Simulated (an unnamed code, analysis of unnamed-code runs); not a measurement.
# Does Zr_La go to the (001) surface of La2O3?, part 2 of 2

Question: does neutral Zr_La prefer the (001) surface of La2O3 or the inside, and by how much? The same defect is put at one site in each of several layers from the top towards the middle of one slab. Model: a cell of 90 host atoms with 1 La taken out and 1 Zr put in.

unnamed code; plane-wave PAW DFT, PBEsol and LDA; a slab with vacuum, neutral defects.

So far. Step 2 (The clean slab): On a dense mesh the slab's energy differs by under 1 meV an atom, so the sampling is kept; the layers are compared at one sampling, where most of this error should cancel, which was not tested. Step 3 (Does the supercell reconstruct?): Atoms end at most 0.01 Å from the small cell's positions, so the small cell's structure is at least a local minimum.

### Step 4. The defect, layer by layer

Level of this step: plane-wave PAW DFT, PBEsol, periodic cell with vacuum; relaxation of a neutral defect in a slab; PAW set soft_1 (unnamed code).

Each layer's defect is relaxed from random displacements. Layer 1 is shown in full.

Input file layer1_M1.relax/input.yaml:

```yaml
crystal:
  lattice:
    - [11.792334, 0.0, 0.0]
    - [-5.896167, 10.212462, 0.0]
    - [0.0, 0.0, 23.0]
  atoms:
    - { symbol: La, position: [0.11043947, 0.22157837, 0.30612415] }
    - { symbol: La, position: [0.2218768, 0.11066698, 0.43323074] }
    - { symbol: La, position: [0.11075756, 0.22170403, 0.56612757] }
    - { symbol: La, position: [0.22166843, 0.11048885, 0.69341186] }
    - { symbol: O, position: [0.11074068, 0.2217696, 0.46131102] }
    - { symbol: O, position: [0.22170848, 0.11058934, 0.28088911] }
    - { symbol: O, position: [-0.00066474, -0.00028133, 0.37022508] }
    - { symbol: O, position: [0.11055292, 0.22168008, 0.71880923] }
    - { symbol: O, position: [0.22163847, 0.11044014, 0.53796572] }
    - { symbol: O, position: [-0.00053879, -0.0007983, 0.62920608] }
    - { symbol: La, position: [0.1104959, 0.55509803, 0.30610814] }
    - { symbol: La, position: [0.22179726, 0.44399589, 0.43325326] }
    - { symbol: La, position: [0.11073672, 0.55509932, 0.56614628] }
    - { symbol: La, position: [0.2214637, 0.4437819, 0.6933396] }
    - { symbol: O, position: [0.11064475, 0.55502047, 0.46135195] }
    - { symbol: O, position: [0.22164305, 0.44386583, 0.28092152] }
    - { symbol: O, position: [-0.000832, 0.33261127, 0.37037299] }
    - { symbol: O, position: [0.11058995, 0.55506807, 0.71875318] }
    - { symbol: O, position: [0.22166162, 0.44389279, 0.53804739] }
    - { symbol: O, position: [-0.00040675, 0.33287219, 0.62925031] }
    - { symbol: La, position: [0.11059503, 0.88835262, 0.30618856] }
    - { symbol: La, position: [0.22188816, 0.77727651, 0.43326557] }
    - { symbol: La, position: [0.11054188, 0.88833098, 0.56605595] }
    - { symbol: La, position: [0.22159854, 0.7773646, 0.69337356] }
    - { symbol: O, position: [0.11057836, 0.8883512, 0.46116132] }
    - { symbol: O, position: [0.22167819, 0.77730996, 0.28073503] }
    - { symbol: O, position: [-0.00053927, 0.66581194, 0.37020962] }
    - { symbol: O, position: [0.11063649, 0.88841843, 0.71897964] }
    - { symbol: O, position: [0.22168045, 0.77726989, 0.53801395] }
    - { symbol: O, position: [-0.00052715, 0.66641265, 0.62923723] }
    - { symbol: La, position: [0.44427011, 0.2218858, 0.30601399] }
    - { symbol: La, position: [0.55490874, 0.11051621, 0.43340685] }
    - { symbol: La, position: [0.44377009, 0.22168256, 0.56623762] }
    - { symbol: La, position: [0.55514655, 0.11062791, 0.69329603] }
    - { symbol: O, position: [0.44396404, 0.22168968, 0.46152599] }
    - { symbol: O, position: [0.55507344, 0.11057802, 0.28046591] }
    - { symbol: O, position: [0.33332968, -0.00036018, 0.3703605] }
    - { symbol: O, position: [0.44407533, 0.22178894, 0.71860891] }
    - { symbol: O, position: [0.55501021, 0.11057415, 0.53830269] }
    - { symbol: O, position: [0.33231965, -0.00074106, 0.62925006] }
    - { symbol: La, position: [0.4441682, 0.55506617, 0.30605654] }
    - { symbol: La, position: [0.55486768, 0.44391074, 0.43336446] }
    - { symbol: La, position: [0.44376683, 0.55498421, 0.56625311] }
    - { symbol: Zr, position: [0.55537627, 0.44407201, 0.69328885] }
    - { symbol: O, position: [0.4438839, 0.55507744, 0.46152999] }
    - { symbol: O, position: [0.55513551, 0.44396843, 0.28043122] }
    - { symbol: O, position: [0.3335475, 0.33323867, 0.37037638] }
    - { symbol: O, position: [0.44396192, 0.55500986, 0.71844521] }
    - { symbol: O, position: [0.55503714, 0.44397426, 0.53823208] }
    - { symbol: O, position: [0.33229641, 0.33233912, 0.62899914] }
    - { symbol: La, position: [0.44407605, 0.88847349, 0.30604167] }
    - { symbol: La, position: [0.55495873, 0.77715747, 0.43334198] }
    - { symbol: La, position: [0.44383502, 0.88818181, 0.56623926] }
    - { symbol: La, position: [0.55530999, 0.77744758, 0.69332834] }
    - { symbol: O, position: [0.44402941, 0.88839069, 0.46151195] }
    - { symbol: O, position: [0.55513385, 0.77733044, 0.2806401] }
    - { symbol: O, position: [0.33304399, 0.66639688, 0.37035732] }
    - { symbol: O, position: [0.44400565, 0.8884282, 0.71864023] }
    - { symbol: O, position: [0.55510343, 0.77722187, 0.53818161] }
    - { symbol: O, position: [0.3325748, 0.66614907, 0.62899208] }
    - { symbol: La, position: [0.77711454, 0.22159442, 0.30603741] }
    - { symbol: La, position: [0.88845323, 0.11070134, 0.43329574] }
    - { symbol: La, position: [0.77734874, 0.22175665, 0.56617414] }
    - { symbol: La, position: [0.88834935, 0.11057228, 0.69339307] }
    - { symbol: O, position: [0.7771527, 0.22168549, 0.46144427] }
    - { symbol: O, position: [0.88838876, 0.11060804, 0.28057974] }
    - { symbol: O, position: [0.66609838, -0.00038693, 0.37016812] }
    - { symbol: O, position: [0.77723689, 0.2216862, 0.71877921] }
    - { symbol: O, position: [0.88845646, 0.11061375, 0.53806976] }
    - { symbol: O, position: [0.66640581, -0.00055324, 0.62925597] }
    - { symbol: La, position: [0.7771953, 0.5548768, 0.30609289] }
    - { symbol: La, position: [0.88845472, 0.44386619, 0.43329352] }
    - { symbol: La, position: [0.77736385, 0.55509792, 0.56610704] }
    - { symbol: La, position: [0.88831564, 0.44394279, 0.69337853] }
    - { symbol: O, position: [0.77722799, 0.55493585, 0.46131259] }
    - { symbol: O, position: [0.8883395, 0.44386255, 0.2806416] }
    - { symbol: O, position: [0.66576312, 0.33260235, 0.37009904] }
    - { symbol: O, position: [0.77724955, 0.55500384, 0.71893216] }
    - { symbol: O, position: [0.88849024, 0.44398474, 0.53807244] }
    - { symbol: O, position: [0.66659644, 0.33319466, 0.62925043] }
    - { symbol: La, position: [0.77727402, 0.88851781, 0.30610047] }
    - { symbol: La, position: [0.88828248, 0.77717071, 0.43322214] }
    - { symbol: La, position: [0.77739914, 0.88837767, 0.5661266] }
    - { symbol: La, position: [0.88842204, 0.77731191, 0.69344898] }
    - { symbol: O, position: [0.77722403, 0.88833864, 0.4613037] }
    - { symbol: O, position: [0.88841163, 0.77728566, 0.28087271] }
    - { symbol: O, position: [0.66562531, 0.66572336, 0.37027109] }
    - { symbol: O, position: [0.77725446, 0.8884378, 0.71892348] }
    - { symbol: O, position: [0.88840618, 0.77725631, 0.53789261] }
    - { symbol: O, position: [0.66678565, 0.66650009, 0.62925856] }
basis:
  ecutwfc: 420
  xc_grid: 2
hamiltonian:
  xc: pbesol
  pseudopotentials: { kind: paw, paw: { folder: soft_1 }, xc_functional: pbe }
kpoints:
  mp_grid: { grid: [2, 2, 1] }
magnetization:
  spin_polarized: true
  initial_magnetization: 1
  spin_locking: { lock_magnetization: hard }
scf:
  occupations: { method: fermi_dirac, width: 0.01 }
  max_iter: 100
output:
  forces: true
relax:
  f_tol: 0.03
  max_steps: 90
  random_displacement: { amplitude: 0.05, seed: 3925 }
```

On the command line:

```sh
> dft run input.yaml --threads 32 --pin off --max-ram 84787MiB --backend cuda --events-out ev --progress --plain --runs-dir out --max-vram 78GiB
```

The program printed:

```text
[... repeated set-up lines and file paths are left out, and long positions are rounded to six places ...]
[...]
Crystal: 90 atoms, lattice volume = 2769.862 Å³
Basis set: ecut = 420 eV, 54077 PW (Γ), exchange–correlation on 160×160×320 points (8 copies of the dense FFT grid, shifted against one another)
Bands: 451, of which v1, the nominal top of the filled ones, is band 361 counted from 1 (360 counted from 0)
[...]
spin=Collinear: Resta preconditioning applied to the charge; magnetization (m = ρ↑ − ρ↓) channel mixes plain (no charge-response kernel on spin).
[...]
SCF 1 converged in 11 iterations: F = -250223.153755 eV  dr2 = 1.30e-5
[...]
relax step   1: F+E_penalty+E_count = -250223.15375519 eV  Δ(F+E_penalty+E_count) = +0.000e0 eV  max|allowed force component| = 1.784e0 eV/Å  Δτ_max = 0.0000 Å  (11 SCF iters, dr2 threshold 2.25e-5 eV [...]
[...]
relax step   9: F+E_penalty+E_count = -250225.46500414 eV  Δ(F+E_penalty+E_count) = -1.085e-2 eV  max|allowed force component| = 6.608e-2 eV/Å  Δτ_max = 0.0343 Å  (10 SCF iters, accepted)
[...]
relax step  12: F+E_penalty+E_count = -250225.47043287 eV  Δ(F+E_penalty+E_count) = -1.261e-3 eV  max|allowed force component| = 1.712e-2 eV/Å  Δτ_max = 0.0124 Å  (7 SCF iters, accepted)
[...]
```

The job ended after 43 s (1 × NVIDIA GB200 with 32 threads of Arm Neoverse V2, shared host; peak memory 2.7 GiB).

Relaxation path:

```
step  energy less that of the first step (eV)  largest force component (eV/Å)
   1                                   0.0000                          1.7841
   2                                  -1.4715                          0.9973
   3                                  -2.0906                          0.8612
   4                                  -2.2273                          0.4625
   5                                  -2.1595                          0.4575
   6                                  -2.2955                          0.1883
   7                                  -2.3004                          0.1599
   8                                  -2.2996                          0.1515
   9                                  -2.3112                          0.0661
  10                                  -2.3142                          0.0498
  11                                  -2.3154                          0.0369
  12                                  -2.3167                          0.0171
```

Relaxation steps 5, 8 were tried and not accepted.

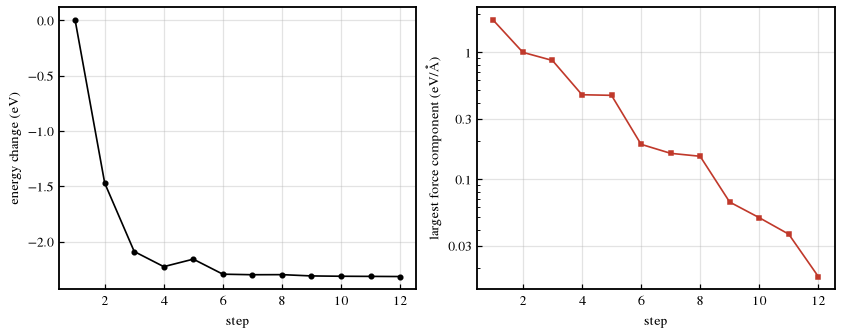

Energy and largest force along the relaxation.

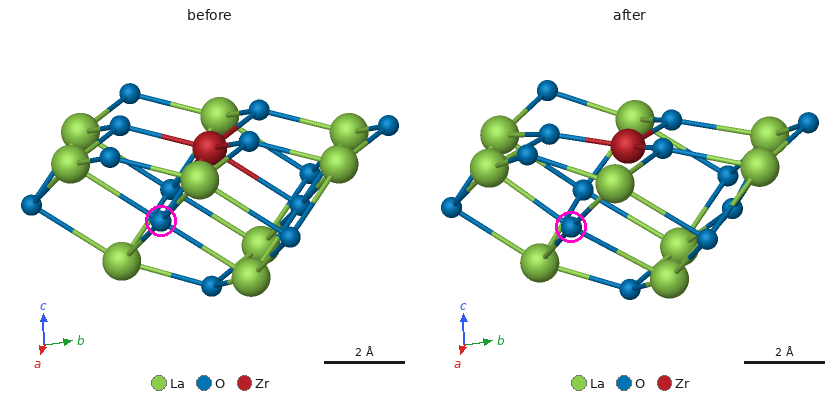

Before and after: the atoms that start within 5 Å of the centre. O80, which moves most, is ringed if it is among them.

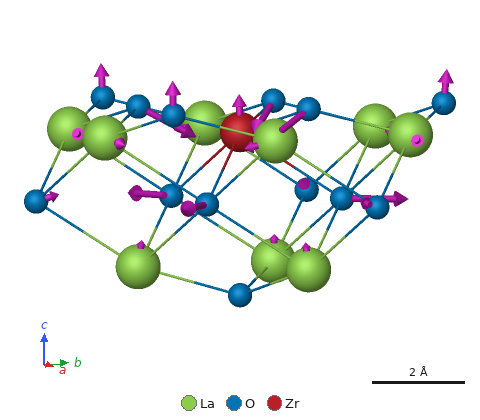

Displacements in the relaxation from the typed sites near the centre, exaggerated, the mean shift taken out; the longest in the cell stands for 0.34 Å.

The atoms that moved most (Å, from the sites as typed, ahead of the random displacement, the mean shift of all atoms taken out):

```
atom      dx      dy      dz  length
 O80   0.289  -0.174  -0.010   0.337
 O78  -0.255  -0.144  -0.164   0.336
 O90  -0.015   0.332  -0.007   0.333
 O38  -0.002   0.288  -0.151   0.325
 O50  -0.284  -0.158   0.003   0.325
 O48   0.246  -0.144  -0.142   0.319
 O66  -0.001   0.000   0.161   0.161
 O68   0.012  -0.006   0.141   0.142
```

Neighbours of Zr44 at the end:

```
atom  distance (Å)
 O38         2.004
 O78         2.004
 O48         2.004
 O50         3.048
 O90         3.059
 O80         3.065
 O49         3.677
La43         3.751
La33         3.756
La73         3.760
```

All relaxations:

```
layer  depth (Å)  moment (μB)    outcome  structures computed  largest displacement from the input (Å)  time
    1       0.59            1  converged                   12                                     0.34  43 s
    2       3.51            1  converged                   14                                     0.55  55 s
```

The relaxation ends 26 meV an atom lower than the displaced start, with a largest force component of 0.017 eV/Å.

### Step 5. Energies and states

Single points on the relaxed structures give the energies, all at one sampling, and show where the defect's states lie.

Input file layer2_M1.point.pbesol/input.yaml:

```yaml
crystal:
  lattice:
    - [11.792334, 0.0, 0.0]
    - [-5.896167, 10.212462, 0.0]
    - [0.0, 0.0, 23.0]
  atoms:
    - { symbol: La, position: [0.10784212, 0.22120408, 0.30738669] }
    - { symbol: La, position: [0.22618459, 0.11386606, 0.43514048] }
[... 16 atom lines left out ...]
    - { symbol: O, position: [0.24359063, 0.45706332, 0.5400434] }
[... 23 atom lines left out ...]
    - { symbol: Zr, position: [0.44612134, 0.55643424, 0.56336735] }
[... 1 atom line left out ...]
    - { symbol: O, position: [0.44461361, 0.55482739, 0.46946239] }
[... 3 atom lines left out ...]
    - { symbol: O, position: [0.54797455, 0.45283241, 0.53967647] }
    - { symbol: O, position: [0.35933796, 0.38532601, 0.62409893] }
[... 8 atom lines left out ...]
    - { symbol: O, position: [0.54627476, 0.76110693, 0.53900891] }
[... 30 atom lines left out ...]
    - { symbol: O, position: [0.6198544, 0.64475571, 0.6242191] }
basis:
  ecutwfc: 420
  xc_grid: 2
hamiltonian:
  xc: pbesol
  pseudopotentials: { kind: paw, paw: { folder: soft_1 }, xc_functional: pbe }
kpoints:
  mp_grid: { grid: [2, 2, 1] }
magnetization:
  spin_polarized: true
  initial_magnetization: 1
  spin_locking: { lock_magnetization: hard }
scf:
  occupations: { method: fermi_dirac, width: 0.01 }
  max_iter: 100
output:
  forces: true
  eigenvalues: true
  eigenstates: { localisation: true }
  populations: true
checkpoint:
  write: "../layer2_M1.point.pbesol.run"
  compress: false
  write_wavefunctions: false
  write_every: 100000
```

The program printed:

```text
[...]
Crystal: 90 atoms, lattice volume = 2769.862 Å³
Basis set: ecut = 420 eV, 54077 PW (Γ), exchange–correlation on 160×160×320 points (8 copies of the dense FFT grid, shifted against one another)
Bands: 451, of which v1, the nominal top of the filled ones, is band 361 counted from 1 (360 counted from 0)
[...]
SCF iter   2: F=—  HF=-250239.346766 eV  |F-HF|=—  |Δ(HF+E_count)|=    1.00e2  Δρ=1.55e-2 (↑1.53e-2 ↓1.55e-2)  dr2=4.73e1  dr2_m=1.35e-2  M=1.000 μB ∫|m|=1.025 μB  β_m=0.35  ethr=3.10e-3  ⟨swp⟩=5.0  H [...]
[...]
SCF iter   4: F=—  HF=-250225.930995 eV  |F-HF|=—  |Δ(HF+E_count)|=    2.75e0  Δρ=3.60e-3 (↑3.60e-3 ↓3.57e-3)  dr2=1.76e0  dr2_m=8.50e-4  M=1.000 μB ∫|m|=1.084 μB  β_m=0.57  ethr=1.65e-3  ⟨swp⟩=7.5  H [...]
[...]
SCF 1 converged in 14 iterations: F = -250225.849572 eV  dr2 = 3.09e-8
[...]
SCF converged after 14 iterations
[...]
--- Löwdin populations: 90 sites ---
[...]
spilling = 0.002473 (of n_electrons = 721.000000)
[...]
```

Wall time 12 s (1 × NVIDIA GB200 with 32 threads); peak memory 7.1 GiB.

States next to the filling edge at the first k-point, on the run's own zero (eigenstates.tsv). The participation number counts the atoms that a state is spread over, of 90; bands count from 0.

```
spin  band  energy (eV)  occupation  participation  largest share on  share
down   354        2.397        1.00           26.9               O30   0.13
down   355        2.409        1.00           36.2               O20   0.06
down   356        2.410        1.00           32.1               O27   0.09
down   357        2.444        1.00           26.3               O10   0.10
down   358        2.452        1.00           20.3               O18   0.11
down   359        2.481        1.00           14.3               O78   0.15
down   360        6.272        0.00           45.4               La3   0.05
down   361        6.394        0.00           47.1              La33   0.06
down   362        6.417        0.00           55.8              La53   0.05
down   363        6.480        0.00           57.6              La34   0.05
down   364        6.517        0.00           48.4              La22   0.05
  up   355        2.406        1.00           32.1               O20   0.07
  up   356        2.408        1.00           26.0               O27   0.14
  up   357        2.443        1.00           26.0               O10   0.10
  up   358        2.450        1.00           20.2               O18   0.11
  up   359        2.479        1.00           14.3               O78   0.16
  up   360        5.869        1.00           23.3               La3   0.08
  up   361        6.378        0.00           46.1              La33   0.05
  up   362        6.400        0.00           53.1              La53   0.05
  up   363        6.471        0.00           56.0              La64   0.04
  up   364        6.485        0.00           45.4              La22   0.05
  up   365        6.536        0.00           58.7              La22   0.03
```

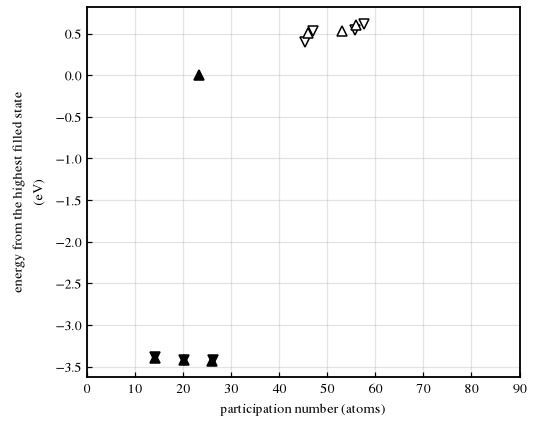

States next to the filling edge at the first k-point: energy against spread. Filled marks are occupied, open marks empty; triangles up and down are the spins.

Under PBEsol, periodic cell with vacuum at the first k-point of a 2×2×1 Γ-centred mesh, the highest filled state is spin up, spread over 23 of 90 atoms, and the lowest empty one, 0.40 eV above it, is spin down, spread over 45 of 90 atoms.

The atoms' spheres hold 0.30 of the 1 μB, none over 0.04 μB.

Against the clean slab and La (dhcp) and Zr (hcp):

```
layer  depth (Å)  total moment (μB)  formation energy (eV)  against the deepest layer (eV)
    1       0.59                  1                   1.92                            0.38
    2       3.51                  1                   1.54                            0.00
```

### Step 6. The same structures under LDA

LDA on the same structures tests whether the order of the layers belongs to the functional.

layer2_M1.point.lda/input.yaml, as its differences from layer2_M1.point.pbesol/input.yaml of step 5:

```diff
@@ -25,3 +25,3 @@
 hamiltonian:
-  xc: pbesol
+  xc: lda
   pseudopotentials: { kind: paw, paw: { folder: soft_1 }, xc_functional: pbe }
@@ -35,3 +35,3 @@
   occupations: { method: fermi_dirac, width: 0.01 }
-  max_iter: 100
+  max_iter: 80
 output:
@@ -42,3 +42,3 @@
 checkpoint:
-  write: "../layer2_M1.point.pbesol.run"
+  write: "../layer2_M1.point.lda.run"
   compress: false
```

The program printed:

```text
[...]
Crystal: 90 atoms, lattice volume = 2769.862 Å³
Basis set: ecut = 420 eV, 54077 PW (Γ), exchange–correlation on 160×160×320 points (8 copies of the dense FFT grid, shifted against one another)
Bands: 451, of which v1, the nominal top of the filled ones, is band 361 counted from 1 (360 counted from 0)
[...]
SCF iter   2: F=—  HF=-246909.706136 eV  |F-HF|=—  |Δ(HF+E_count)|=    1.02e2  Δρ=1.53e-2 (↑1.50e-2 ↓1.53e-2)  dr2=4.56e1  dr2_m=1.26e-2  M=1.000 μB ∫|m|=1.025 μB  β_m=0.34  ethr=3.10e-3  ⟨swp⟩=5.0  H [...]
[...]
SCF iter   4: F=—  HF=-246894.364360 eV  |F-HF|=—  |Δ(HF+E_count)|=    3.97e0  Δρ=3.54e-3 (↑3.53e-3 ↓3.54e-3)  dr2=1.67e0  dr2_m=7.11e-4  M=1.000 μB ∫|m|=1.045 μB  β_m=0.56  ethr=1.65e-3  ⟨swp⟩=7.0  H [...]
SCF iter   5: F=—  HF=-246894.099757 eV  |F-HF|=—  |Δ(HF+E_count)|=   2.65e-1  Δρ=1.36e-3 (↑1.32e-3 ↓1.36e-3)  dr2=1.93e-1  dr2_m=7.38e-5  M=1.000 μB ∫|m|=1.030 μB  β_m=0.57  ethr=2.31e-4  ⟨swp⟩=6.0   [...]
[...]
SCF 1 converged in 13 iterations: F = -246894.096973 eV  dr2 = 4.61e-8
[...]
SCF converged after 13 iterations
[...]
--- Löwdin populations: 90 sites ---
[...]
spilling = 0.002453 (of n_electrons = 721.000000)
[...]
```

Elapsed: 13 s, on 1 × NVIDIA GB200 with 32 threads; peak memory 7.1 GiB.

Against the clean slab and La (dhcp) and Zr (hcp):

```
layer  depth (Å)  total moment (μB)  formation energy (eV)  against the deepest layer (eV)
    1       0.59                  1                   2.05                            0.63
    2       3.51                  1                   1.42                            0.00
```

The highest layer obtained now stands +0.63 eV from the deepest, against +0.38 eV before.

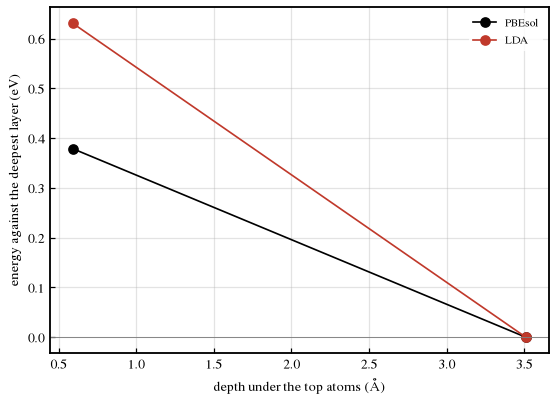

Lowest energy of the defect in each layer, against the deepest one.

### Step 7. Results

- highest less deepest of the layers obtained (PBEsol): 0.38 eV
- layer of the lowest energy (PBEsol): 2
- highest less deepest of the layers obtained (LDA): 0.63 eV
- layer of the lowest energy (LDA): 2

**Reading.** Under PBEsol Zr_La is 0.38 eV higher in layer 1 than in layer 2, 3.5 Å down, so of the sites run the one at the surface is the less favoured. The functionals give the same layer as lowest. The clean slab's gap at this sampling is 3.98 eV. Limits: neutral states alone; one site a layer, which need not be the same crystallographic site in every layer, at most four layers; one defect on one side of the slab, 11.8 Å from its images and with no dipole correction; the deepest layer of so thin a slab is not yet bulk, and the thickness was not varied; the in-plane lattice is the database's, not relaxed here; no adsorbates, no temperature.

[Logs are printed without paths, hosts, clocks, repeated set-up lines and the standing remarks that a program may print on its own settings, such as how far it seeks lower states.]

[Hosts, paths, dates, database ids (printed as entryN), source tags and the programs' standing remarks are cut or masked in the printed files.]

[Maps of the electrostatic potential energy from the unnamed code leave out the sawtooth potential of an applied field or a dipole correction, so their vacuum need not be flat.]
